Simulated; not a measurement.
# Counting the atoms in a cell of CdSnAs₂

CdSnAs₂ in the tetragonal space group I4̄2d; a = 6.287 Å and c = 12.324 Å. Cell and atoms were relaxed with RPBE.

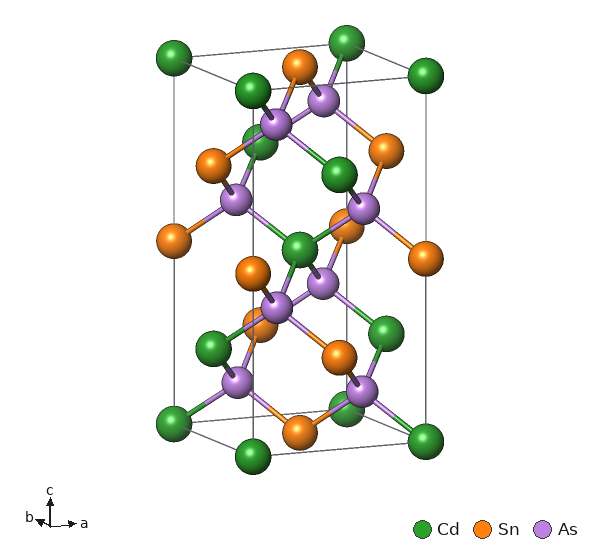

An atom on a face belongs half to this cell, one on an edge a quarter and one at a corner an eighth, since the neighbouring cells share it. That gives:

```
element        place  drawn  share of each  atoms
     Cd  at a corner      8            1/8      1
     Cd    on a face      4            1/2      2
     Cd       inside      1              1      1
     Sn   on an edge      4            1/4      1
     Sn    on a face      6            1/2      3
     As       inside      8              1      8
```

So the cell holds 4 Cd, 4 Sn and 8 As, which is four formula units of CdSnAs₂.

Its volume is 487.16 Å³ and the atoms in it weigh 1523.87 u, so the density is 1523.87 × 1.6605 / 487.16 = 5.19 g/cm³.

Whether CdSnAs₂ takes this structure at room conditions isn't tested here.

Run time: 3 min on 4 threads of Arm Neoverse V1, shared host (cell relaxation, RPBE, CdSnAs2, 8 atoms, k-mesh 8×8×8, cutoff 420 eV).
